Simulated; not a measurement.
Geometry relaxation, with input and output: Cu4O (part 1 of 5)

Cu4O (slab, 15 atoms in the cell), computed with DFT PBE+D3(BJ), scalar-relativistic, plane waves, PAW, no spin polarisation.

The structure derives from an entry of the Crystallography Open Database. The input holds or restrains some coordinates. It belongs to a series of runs on one base structure; here: 1 O3 a cell, donor, over a bridge Cu-Cu site. Figures and captions count atoms from 1; the log counts them from 0 in places.

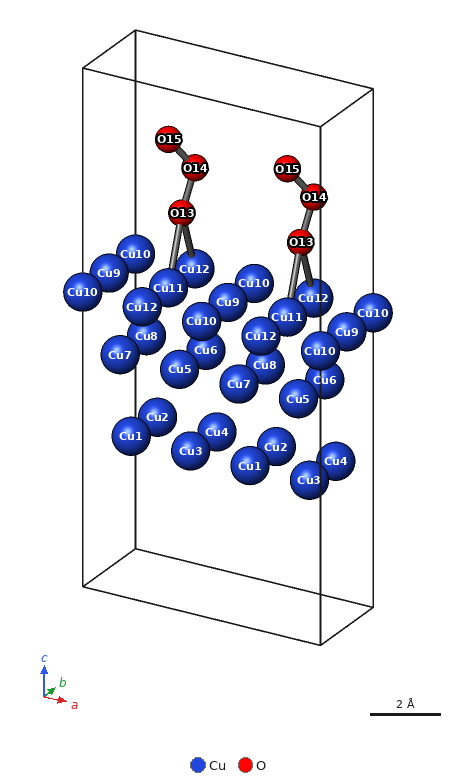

Fig. 1: The structure as given in the input (ball-and-stick view of the 2 × 1 repeat of the cell, with the vacuum cut short, seen slightly off an axis; bonded neighbours outside the cell are drawn too; atoms are numbered from 1 in the order of the input). An atom can appear more than once, as a periodic image.

Input
```yaml
crystal:
  lattice:
    - [5.0393684366, 0.0, 0.0]
    - [-2.5196842183, 4.3642210851, 0.0]
    - [0.0, 0.0, 24.3237270985]
  atoms:
    - { symbol: Cu, position: [0.3333333333, 0.1666666667, 0.3288969641] }
    - { symbol: Cu, position: [0.3333333333, 0.6666666667, 0.3288969641] }
    - { symbol: Cu, position: [0.8333333333, 0.1666666667, 0.3288969641] }
    - { symbol: Cu, position: [0.8333333333, 0.6666666667, 0.3288969641] }
    - { symbol: Cu, position: [0.6666666667, 0.3333333333, 0.4140731307] }
    - { symbol: Cu, position: [0.6666666667, 0.8333333333, 0.4140731307] }
    - { symbol: Cu, position: [0.1666666667, 0.3333333333, 0.4140731307] }
    - { symbol: Cu, position: [0.1666666667, 0.8333333333, 0.4140731307] }
    - { symbol: Cu, position: [0.0, 0.5, 0.4992475796] }
    - { symbol: Cu, position: [0.0, 0.0, 0.4992475796] }
    - { symbol: Cu, position: [0.5, 0.5, 0.4992475796] }
    - { symbol: Cu, position: [0.5, 0.0, 0.4992475796] }
    - { symbol: O, position: [0.5, 0.75, 0.578182851] }
    - { symbol: O, position: [0.5708971054, 0.8402892086, 0.6314312695] }
    - { symbol: O, position: [0.4291028946, 0.6597107914, 0.6690036365] }
basis:
  ecutwfc: 420
kpoints:
  mp_grid: { grid: [4, 4, 1] }
hamiltonian:
  xc: pbe
  dispersion: d3bj
scf:
  occupations: { method: gaussian, width: 0.1 }
output:
  forces: true
  eigenvalues: true
relax:
  adjacent_minimum: "off"
  f_tol: 0.04
  max_steps: 100
  constraints: [{ sites: [0, 1, 2, 3] }]
efield:
  axis: 3
  dipole_correction: true
  ramp_width: 0.04
```

Hardware: 4 threads of Arm Neoverse V1, 24 GiB of memory available, shared host.

Command:
```bash
dft run input.yaml --threads 4 --pin off --max-ram 10240MiB --backend cpu --events-out ev --progress --plain --runs-dir out
```

The program's output
```
Engine: dft, aarch64-unknown-linux-gnu
Pseudopotentials: kind: paw
Pseudopotential: Cu, paw, valence charge 19, recommended cutoff 420 eV (normal), Cu.paw
Pseudopotential: O, paw, valence charge 6, recommended cutoff 420 eV (normal), O.paw
Functional definition: PBE
  parameter kappa = 0.804
  parameter beta = 0.06672455060314922
  exchange = pbe_x(kappa = kappa, mu = beta*pi^2/3)
  correlation = pbe_c(beta = beta)
Crystal: 15 atoms, lattice volume = 534.950 Å³
Basis set: ecut = 420 eV, 10527 PW (Γ), exchange–correlation on 72×72×360 points (8 copies of the dense FFT grid, shifted against one another)
Bands: 148, of which v1, the nominal top of the filled ones, is band 123 counted from 1 (122 counted from 0)
Symmetry: 1 space group operations
Space group: P1 (ITA 1), of the structure as read, at distance tolerance 8.1e-5 Å
k-points: 10 of 16 (time reversal used)
Non-local potential: Cu, projectors of the file, l = 0: 3, l = 1: 2, l = 2: 3, l = 3: 1
Non-local potential: O, projectors of the file, l = 0: 2, l = 1: 2, l = 2: 1
PAW form: soft (Blöchl's): semilocal exchange-correlation on the pseudo side does not see the compensation charge
PAW one-centre angular grid: Cu, 590 points (default); XC on 64 Gauss nodes
PAW one-centre angular grid: O, 110 points (default); XC on 64 Gauss nodes
Initial density: superposition of atomic densities (neutral atoms: chi_scale 0, normalization atom), corrected by the library's trained network
Initial wavefunctions: pseudopotential atomic-orbital guess
Functional: x = pbe(κ = 0.804, μ = 0.2195149727645171), c = pbe(β = 0.06672455060314922)
SCF iter   1: F=—  HF=-81197.413480 eV  |F-HF|=—  |Δ(HF+E_count)|=         —  Δρ=1.35e-2  dr2=3.90e0  ethr=1.77e-3  p=-0.164 e·Å  D=-5.53e-2 V/Å  ΔV_dip=1.35 eV  dr2_dipole=1.07e0  V_vac-E_F(+/−)=6.04/4.69 eV  ⟨swp⟩=8.7  Hψ=7123  notcnv=0  defer=76
efield: sawtooth ramp at fractional position 0.9790 (placed from the atoms, in the widest stretch of the axis that holds none; the zero of the levels goes with the place), width 0.0400; the density the first Hamiltonian is built on has a dipole p = -0.164 e·Å; the dipole correction subtracts the counter field D = -5.53e-2 V/Å, which shifts the + side's vacuum level by +1.35 eV against the − side's; the planar-averaged density in the ramp window peaks in size at 6.2e-5 e/Å³
preconditioner: auto → LDOS  [metal: Δε(μ)=0.044 eV  Ē_g=8.920 eV  σ=0.100 eV  W_gap=0.23  n_scr=108 (ndim 8)  ℏωp=19.7 eV  f_vac=0.646  D(μ)=14.41/eV (n_scr^D=94)  β→1.0]
SCF iter   2: F=—  HF=-81197.241172 eV  |F-HF|=—  |Δ(HF+E_count)|=   1.72e-1  Δρ=6.25e-3  dr2=2.72e-1  ethr=1.58e-3  p=-0.154 e·Å  D=-5.21e-2 V/Å  ΔV_dip=1.27 eV  dr2_dipole=3.35e-2  V_vac-E_F(+/−)=6.15/4.89 eV  ⟨swp⟩=2.0  Hψ=1760  notcnv=0  defer=181
SCF iter   3: F=—  HF=-81197.335647 eV  |F-HF|=—  |Δ(HF+E_count)|=   9.45e-2  Δρ=4.57e-3  dr2=1.43e-1  ethr=1.11e-4  p=-0.166 e·Å  D=-5.63e-2 V/Å  ΔV_dip=1.37 eV  dr2_dipole=7.64e-3  V_vac-E_F(+/−)=6.15/4.78 eV  ⟨swp⟩=2.0  Hψ=2024  notcnv=0  defer=181
SCF iter   4: F=—  HF=-81197.336407 eV  |F-HF|=—  |Δ(HF+E_count)|=   7.60e-4  Δρ=3.37e-3  dr2=8.33e-2  ethr=5.82e-5  p=-0.163 e·Å  D=-5.51e-2 V/Å  ΔV_dip=1.34 eV  dr2_dipole=5.94e-3  V_vac-E_F(+/−)=6.16/4.82 eV  ⟨swp⟩=2.0  Hψ=1790  notcnv=0  defer=181
SCF iter   5: F=—  HF=-81197.336953 eV  |F-HF|=—  |Δ(HF+E_count)|=   5.46e-4  Δρ=2.02e-3  dr2=2.21e-2  ethr=3.38e-5  p=-0.165 e·Å  D=-5.58e-2 V/Å  ΔV_dip=1.36 eV  dr2_dipole=2.18e-4  V_vac-E_F(+/−)=6.20/4.84 eV  ⟨swp⟩=1.7  Hψ=1312  notcnv=0  defer=181
SCF iter   6: F=—  HF=-81197.336972 eV  |F-HF|=—  |Δ(HF+E_count)|=   1.82e-5  Δρ=1.53e-3  dr2=1.14e-2  ethr=8.96e-6  p=-0.168 e·Å  D=-5.68e-2 V/Å  ΔV_dip=1.38 eV  dr2_dipole=4.73e-4  V_vac-E_F(+/−)=6.22/4.84 eV  ⟨swp⟩=2.0  Hψ=1966  notcnv=0  defer=181
SCF iter   7: F=—  HF=-81197.337963 eV  |F-HF|=—  |Δ(HF+E_count)|=   9.92e-4  Δρ=1.21e-3  dr2=9.30e-3  ethr=4.64e-6  p=-0.170 e·Å  D=-5.74e-2 V/Å  ΔV_dip=1.40 eV  dr2_dipole=9.38e-4  V_vac-E_F(+/−)=6.23/4.84 eV  ⟨swp⟩=2.4  Hψ=1980  notcnv=0  defer=177
SCF iter   8: F=—  HF=-81197.340105 eV  |F-HF|=—  |Δ(HF+E_count)|=   2.14e-3  Δρ=7.54e-4  dr2=2.45e-3  ethr=3.78e-6  p=-0.171 e·Å  D=-5.78e-2 V/Å  ΔV_dip=1.41 eV  dr2_dipole=7.82e-8  V_vac-E_F(+/−)=6.23/4.83 eV  ⟨swp⟩=2.0  Hψ=1729  notcnv=0  defer=169
SCF iter   9: F=—  HF=-81197.340487 eV  |F-HF|=—  |Δ(HF+E_count)|=   3.83e-4  Δρ=7.08e-4  dr2=2.13e-3  ethr=9.98e-7  p=-0.172 e·Å  D=-5.81e-2 V/Å  ΔV_dip=1.41 eV  dr2_dipole=2.43e-5  V_vac-E_F(+/−)=6.24/4.83 eV  ⟨swp⟩=2.0  Hψ=2088  notcnv=0  defer=164
SCF iter  10: F=—  HF=-81197.340380 eV  |F-HF|=—  |Δ(HF+E_count)|=   1.07e-4  Δρ=4.74e-4  dr2=1.65e-3  ethr=8.66e-7  p=-0.172 e·Å  D=-5.82e-2 V/Å  ΔV_dip=1.41 eV  dr2_dipole=3.24e-4  V_vac-E_F(+/−)=6.24/4.82 eV  ⟨swp⟩=2.0  Hψ=1986  notcnv=0  defer=164
SCF iter  11: F=—  HF=-81197.340548 eV  |F-HF|=—  |Δ(HF+E_count)|=   1.68e-4  Δρ=2.79e-4  dr2=4.12e-4  ethr=6.71e-7  p=-0.172 e·Å  D=-5.81e-2 V/Å  ΔV_dip=1.41 eV  dr2_dipole=1.56e-7  V_vac-E_F(+/−)=6.24/4.83 eV  ⟨swp⟩=2.1  Hψ=1972  notcnv=0  defer=164
SCF iter  12: F=—  HF=-81197.340611 eV  |F-HF|=—  |Δ(HF+E_count)|=   6.23e-5  Δρ=1.63e-4  dr2=1.44e-4  ethr=1.67e-7  p=-0.172 e·Å  D=-5.81e-2 V/Å  ΔV_dip=1.41 eV  dr2_dipole=7.38e-7  V_vac-E_F(+/−)=6.24/4.83 eV  ⟨swp⟩=2.2  Hψ=2013  notcnv=0  defer=164
SCF iter  13: F=-81197.340635 eV  HF=-81197.340616 eV  |F-HF|=1.84e-5  |Δ(HF+E_count)|=   5.41e-6  Δρ=5.00e-5  dr2=1.56e-5  ethr=1.63e-8  p=-0.172 e·Å  D=-5.82e-2 V/Å  ΔV_dip=1.41 eV  dr2_dipole=1.74e-7  V_vac-E_F(+/−)=6.24/4.83 eV  ⟨swp⟩=15.4  Hψ=8325  notcnv=0
SCF 1 converged in 13 iterations: F = -81197.340635 eV  dr2 = 1.56e-5
  greatest PAW one-centre occupation: 1.000 electrons in one spin orbital (limit 2), on the Cu atom at site 9 (counted from 0), in its partial waves of l = 0
relax step   1: F+E_penalty+E_count = -81197.34063462 eV  Δ(F+E_penalty+E_count) = +0.000e0 eV  max|allowed force component| = 2.542e0 eV/Å  Δτ_max = 0.0000 Å  (13 SCF iters, dr2 threshold 4.00e-5 eV, accepted)
Initial density: handed on by an earlier stage of this run
Initial wavefunctions: those handed on with the density
iter 1 solved again at ethr=3.08e-3 eV; its pass at ethr=3.10e-3 eV (dr2=7.59e0 eV) is discarded
SCF iter   1: F=—  HF=-81197.643668 eV  |F-HF|=—  |Δ(HF+E_count)|=         —  Δρ=2.37e-2  dr2=7.69e0  ethr=3.08e-3  p=-0.172 e·Å  D=-5.82e-2 V/Å  ΔV_dip=1.41 eV  dr2_dipole=2.66e0  V_vac-E_F(+/−)=6.32/4.90 eV  ⟨swp⟩=1.0  Hψ=5442  notcnv=0  defer=96
efield: sawtooth ramp at fractional position 0.9790 (handed on by an earlier solve), width 0.0400; the density the first Hamiltonian is built on has a dipole p = -0.172 e·Å; the dipole correction subtracts the counter field D = -5.82e-2 V/Å, which shifts the + side's vacuum level by +1.41 eV against the − side's; the planar-averaged density in the ramp window peaks in size at 2.3e-5 e/Å³
preconditioner: auto → LDOS  [metal: Δε(μ)=0.018 eV  Ē_g=8.981 eV  σ=0.100 eV  W_gap=0.10  n_scr=108 (ndim 8)  ℏωp=19.7 eV  f_vac=0.646  D(μ)=10.64/eV (n_scr^D=68)  β→1.0]
SCF iter   2: F=—  HF=-81197.381503 eV  |F-HF|=—  |Δ(HF+E_count)|=   2.62e-1  Δρ=1.02e-2  dr2=1.31e0  ethr=3.08e-3  p=-0.200 e·Å  D=-6.77e-2 V/Å  ΔV_dip=1.65 eV  dr2_dipole=4.16e-1  V_vac-E_F(+/−)=6.52/4.87 eV  ⟨swp⟩=2.0  Hψ=2096  notcnv=0  defer=96
SCF iter   3: F=—  HF=-81197.523309 eV  |F-HF|=—  |Δ(HF+E_count)|=   1.42e-1  Δρ=4.58e-3  dr2=1.82e-1  ethr=5.32e-4  p=-0.198 e·Å  D=-6.69e-2 V/Å  ΔV_dip=1.63 eV  dr2_dipole=4.07e-2  V_vac-E_F(+/−)=6.46/4.83 eV  ⟨swp⟩=2.0  Hψ=1764  notcnv=0  defer=174
SCF iter   4: F=—  HF=-81197.520957 eV  |F-HF|=—  |Δ(HF+E_count)|=   2.35e-3  Δρ=2.32e-3  dr2=2.48e-2  ethr=7.38e-5  p=-0.198 e·Å  D=-6.69e-2 V/Å  ΔV_dip=1.63 eV  dr2_dipole=1.53e-3  V_vac-E_F(+/−)=6.49/4.86 eV  ⟨swp⟩=2.0  Hψ=1848  notcnv=0  defer=174
SCF iter   5: F=—  HF=-81197.519024 eV  |F-HF|=—  |Δ(HF+E_count)|=   1.93e-3  Δρ=1.13e-3  dr2=8.49e-3  ethr=1.01e-5  p=-0.200 e·Å  D=-6.75e-2 V/Å  ΔV_dip=1.64 eV  dr2_dipole=4.36e-4  V_vac-E_F(+/−)=6.49/4.85 eV  ⟨swp⟩=2.0  Hψ=1957  notcnv=0  defer=174
SCF iter   6: F=—  HF=-81197.520275 eV  |F-HF|=—  |Δ(HF+E_count)|=   1.25e-3  Δρ=9.72e-4  dr2=4.36e-3  ethr=3.45e-6  p=-0.201 e·Å  D=-6.81e-2 V/Å  ΔV_dip=1.66 eV  dr2_dipole=6.04e-6  V_vac-E_F(+/−)=6.50/4.85 eV  ⟨swp⟩=2.1  Hψ=2032  notcnv=0  defer=174
SCF iter   7: F=—  HF=-81197.520095 eV  |F-HF|=—  |Δ(HF+E_count)|=   1.80e-4  Δρ=3.78e-4  dr2=7.15e-4  ethr=1.77e-6  p=-0.202 e·Å  D=-6.84e-2 V/Å  ΔV_dip=1.66 eV  dr2_dipole=6.16e-6  V_vac-E_F(+/−)=6.51/4.84 eV  ⟨swp⟩=2.0  Hψ=2012  notcnv=0  defer=174
SCF iter   8: F=—  HF=-81197.520551 eV  |F-HF|=—  |Δ(HF+E_count)|=   4.57e-4  Δρ=2.52e-4  dr2=2.43e-4  ethr=2.91e-7  p=-0.202 e·Å  D=-6.85e-2 V/Å  ΔV_dip=1.67 eV  dr2_dipole=1.44e-6  V_vac-E_F(+/−)=6.51/4.84 eV  ⟨swp⟩=2.0  Hψ=2037  notcnv=0  defer=174
SCF iter   9: F=—  HF=-81197.520618 eV  |F-HF|=—  |Δ(HF+E_count)|=   6.69e-5  Δρ=1.49e-4  dr2=9.83e-5  ethr=4.07e-8  p=-0.202 e·Å  D=-6.85e-2 V/Å  ΔV_dip=1.67 eV  dr2_dipole=2.64e-6  V_vac-E_F(+/−)=6.51/4.84 eV  ⟨swp⟩=14.0  Hψ=7712  notcnv=0
SCF iter  10: F=—  HF=-81197.520619 eV  |F-HF|=—  |Δ(HF+E_count)|=   1.39e-6  Δρ=1.20e-4  dr2=7.23e-5  ethr=3.99e-8  p=-0.202 e·Å  D=-6.84e-2 V/Å  ΔV_dip=1.66 eV  dr2_dipole=5.74e-6  V_vac-E_F(+/−)=6.50/4.84 eV  ⟨swp⟩=8.1  Hψ=5137  notcnv=0
SCF iter  11: F=-81197.520644 eV  HF=-81197.520618 eV  |F-HF|=2.59e-5  |Δ(HF+E_count)|=   1.03e-6  Δρ=9.81e-5  dr2=4.12e-5  ethr=2.94e-8  p=-0.202 e·Å  D=-6.83e-2 V/Å  ΔV_dip=1.66 eV  dr2_dipole=1.14e-11  V_vac-E_F(+/−)=6.50/4.84 eV  ⟨swp⟩=6.5  Hψ=4680  notcnv=0
SCF 2 converged in 11 iterations: F = -81197.520644 eV  dr2 = 4.12e-5
[... from here on the iterations of each SCF are left out, up to the last one ...]
relax step   2: F+E_penalty+E_count = -81197.52064434 eV  Δ(F+E_penalty+E_count) = -1.800e-1 eV  max|allowed force component| = 1.795e0 eV/Å  Δτ_max = 0.1682 Å  (11 SCF iters, dr2 threshold 1.00e-4 eV, accepted)
[... from here on the SCF iterations and repeated set-up lines of each step are left out, up to the last step ...]
SCF 3 converged in 10 iterations: F = -81197.663153 eV  dr2 = 3.24e-5
relax step   3: F+E_penalty+E_count = -81197.66315268 eV  Δ(F+E_penalty+E_count) = -1.425e-1 eV  max|allowed force component| = 2.201e0 eV/Å  Δτ_max = 0.1943 Å  (10 SCF iters, dr2 threshold 1.00e-4 eV, accepted)
SCF 4 converged in 14 iterations: F = -81197.790543 eV  dr2 = 4.92e-6
relax step   4: F+E_penalty+E_count = -81197.79054273 eV  Δ(F+E_penalty+E_count) = -1.274e-1 eV  max|allowed force component| = 2.483e0 eV/Å  Δτ_max = 0.1916 Å  (14 SCF iters, dr2 threshold 1.00e-4 eV, accepted)
SCF 5 converged in 12 iterations: F = -81197.952524 eV  dr2 = 2.08e-5
relax step   5: F+E_penalty+E_count = -81197.95252398 eV  Δ(F+E_penalty+E_count) = -1.620e-1 eV  max|allowed force component| = 2.013e0 eV/Å  Δτ_max = 0.1935 Å  (12 SCF iters, dr2 threshold 1.00e-4 eV, accepted)
SCF 6 converged in 12 iterations: F = -81198.151805 eV  dr2 = 1.51e-5
relax step   6: F+E_penalty+E_count = -81198.15180461 eV  Δ(F+E_penalty+E_count) = -1.993e-1 eV  max|allowed force component| = 1.516e0 eV/Å  Δτ_max = 0.1949 Å  (12 SCF iters, dr2 threshold 1.00e-4 eV, accepted)
SCF 7 converged in 13 iterations: F = -81198.324882 eV  dr2 = 2.20e-5
relax step   7: F+E_penalty+E_count = -81198.32488207 eV  Δ(F+E_penalty+E_count) = -1.731e-1 eV  max|allowed force component| = 1.353e0 eV/Å  Δτ_max = 0.1949 Å  (13 SCF iters, dr2 threshold 1.00e-4 eV, accepted)
SCF 8 converged in 13 iterations: F = -81198.524915 eV  dr2 = 6.55e-5
relax step   8: F+E_penalty+E_count = -81198.52491513 eV  Δ(F+E_penalty+E_count) = -2.000e-1 eV  max|allowed force component| = 4.790e-1 eV/Å  Δτ_max = 0.1950 Å  (13 SCF iters, dr2 threshold 1.00e-4 eV, accepted)
SCF 9 converged in 14 iterations: F = -81198.542449 eV  dr2 = 1.14e-5
relax step   9: F+E_penalty+E_count = -81198.54244912 eV  Δ(F+E_penalty+E_count) = -1.753e-2 eV  max|allowed force component| = 1.239e0 eV/Å  Δτ_max = 0.1948 Å  (14 SCF iters, dr2 threshold 2.87e-5 eV, accepted)
SCF 10 converged in 14 iterations: F = -81198.663210 eV  dr2 = 9.04e-6
relax step  10: F+E_penalty+E_count = -81198.66321006 eV  Δ(F+E_penalty+E_count) = -1.208e-1 eV  max|allowed force component| = 4.576e-1 eV/Å  Δτ_max = 0.2000 Å  (14 SCF iters, dr2 threshold 1.00e-4 eV, accepted)
SCF 11 converged in 15 iterations: F = -81198.698067 eV  dr2 = 2.40e-6
relax step  11: F+E_penalty+E_count = -81198.69806662 eV  Δ(F+E_penalty+E_count) = -3.486e-2 eV  max|allowed force component| = 1.474e-1 eV/Å  Δτ_max = 0.2000 Å  (15 SCF iters, dr2 threshold 2.86e-5 eV, accepted)
SCF 12 converged in 15 iterations: F = -81198.713428 eV  dr2 = 1.34e-6
relax step  12: F+E_penalty+E_count = -81198.71342765 eV  Δ(F+E_penalty+E_count) = -1.536e-2 eV  max|allowed force component| = 6.205e-1 eV/Å  Δτ_max = 0.1942 Å  (15 SCF iters, dr2 threshold 2.26e-6 eV, accepted)
SCF 13 converged in 13 iterations: F = -81198.734517 eV  dr2 = 1.43e-5
relax step  13: F+E_penalty+E_count = -81198.73451665 eV  Δ(F+E_penalty+E_count) = -2.109e-2 eV  max|allowed force component| = 4.246e-1 eV/Å  Δτ_max = 0.1996 Å  (13 SCF iters, dr2 threshold 4.00e-5 eV, accepted)
SCF 14 converged in 12 iterations: F = -81198.755928 eV  dr2 = 4.65e-5
relax step  14: F+E_penalty+E_count = -81198.75592753 eV  Δ(F+E_penalty+E_count) = -2.141e-2 eV  max|allowed force component| = 4.677e-1 eV/Å  Δτ_max = 0.1995 Å  (12 SCF iters, dr2 threshold 8.44e-5 eV, accepted)
SCF 15 converged in 13 iterations: F = -81198.781223 eV  dr2 = 4.26e-5
relax step  15: F+E_penalty+E_count = -81198.78122259 eV  Δ(F+E_penalty+E_count) = -2.530e-2 eV  max|allowed force component| = 5.384e-1 eV/Å  Δτ_max = 0.1981 Å  (13 SCF iters, dr2 threshold 1.00e-4 eV, accepted)
SCF 16 converged in 13 iterations: F = -81198.804909 eV  dr2 = 3.60e-5
relax step  16: F+E_penalty+E_count = -81198.80490944 eV  Δ(F+E_penalty+E_count) = -2.369e-2 eV  max|allowed force component| = 5.426e-1 eV/Å  Δτ_max = 0.1971 Å  (13 SCF iters, dr2 threshold 1.00e-4 eV, accepted)
SCF 17 converged in 13 iterations: F = -81198.830966 eV  dr2 = 4.89e-5
relax step  17: F+E_penalty+E_count = -81198.83096566 eV  Δ(F+E_penalty+E_count) = -2.606e-2 eV  max|allowed force component| = 3.103e-1 eV/Å  Δτ_max = 0.2000 Å  (13 SCF iters, dr2 threshold 1.00e-4 eV, accepted)
SCF 18 converged in 13 iterations: F = -81198.855310 eV  dr2 = 1.14e-5
relax step  18: F+E_penalty+E_count = -81198.85530998 eV  Δ(F+E_penalty+E_count) = -2.434e-2 eV  max|allowed force component| = 6.967e-1 eV/Å  Δτ_max = 0.2000 Å  (13 SCF iters, dr2 threshold 3.15e-5 eV, accepted)
SCF 19 converged in 13 iterations: F = -81198.873514 eV  dr2 = 3.02e-6
relax step  19: F+E_penalty+E_count = -81198.87351382 eV  Δ(F+E_penalty+E_count) = -1.820e-2 eV  max|allowed force component| = 4.183e-1 eV/Å  Δτ_max = 0.1357 Å  (13 SCF iters, dr2 threshold 1.00e-4 eV, accepted)
SCF 20 converged in 12 iterations: F = -81198.874645 eV  dr2 = 1.00e-5
relax step  20: F+E_penalty+E_count = -81198.87464527 eV  Δ(F+E_penalty+E_count) = -1.131e-3 eV  max|allowed force component| = 2.235e-1 eV/Å  Δτ_max = 0.2000 Å  (12 SCF iters, dr2 threshold 6.31e-5 eV, accepted)
SCF 21 converged in 13 iterations: F = -81198.889950 eV  dr2 = 5.52e-6
relax step  21: F+E_penalty+E_count = -81198.88995012 eV  Δ(F+E_penalty+E_count) = -1.530e-2 eV  max|allowed force component| = 1.267e-1 eV/Å  Δτ_max = 0.2000 Å  (13 SCF iters, dr2 threshold 1.43e-5 eV, accepted)
SCF 22 converged in 12 iterations: F = -81198.896602 eV  dr2 = 4.52e-6
relax step  22: F+E_penalty+E_count = -81198.89660191 eV  Δ(F+E_penalty+E_count) = -6.652e-3 eV  max|allowed force component| = 3.165e-1 eV/Å  Δτ_max = 0.1951 Å  (12 SCF iters, dr2 threshold 4.58e-6 eV, accepted)
SCF 23 converged in 11 iterations: F = -81198.906100 eV  dr2 = 1.21e-5
relax step  23: F+E_penalty+E_count = -81198.90609972 eV  Δ(F+E_penalty+E_count) = -9.498e-3 eV  max|allowed force component| = 4.453e-1 eV/Å  Δτ_max = 0.1908 Å  (11 SCF iters, dr2 threshold 3.22e-5 eV, accepted)
SCF 24 converged in 11 iterations: F = -81198.921753 eV  dr2 = 6.85e-6
relax step  24: F+E_penalty+E_count = -81198.92175261 eV  Δ(F+E_penalty+E_count) = -1.565e-2 eV  max|allowed force component| = 4.461e-1 eV/Å  Δτ_max = 0.1979 Å  (11 SCF iters, dr2 threshold 1.00e-4 eV, accepted)
SCF 25 converged in 11 iterations: F = -81198.939634 eV  dr2 = 4.30e-6
relax step  25: F+E_penalty+E_count = -81198.93963356 eV  Δ(F+E_penalty+E_count) = -1.788e-2 eV  max|allowed force component| = 1.662e-1 eV/Å  Δτ_max = 0.1954 Å  (11 SCF iters, dr2 threshold 1.00e-4 eV, accepted)
SCF 26 converged in 12 iterations: F = -81198.947905 eV  dr2 = 1.94e-7
```

The PBE+D3(BJ) relaxation behind this (15 atoms in its input) took 21 min of wall time on 4 threads of Arm Neoverse V1. The machine was shared, so the time is rough. The program was a development build.
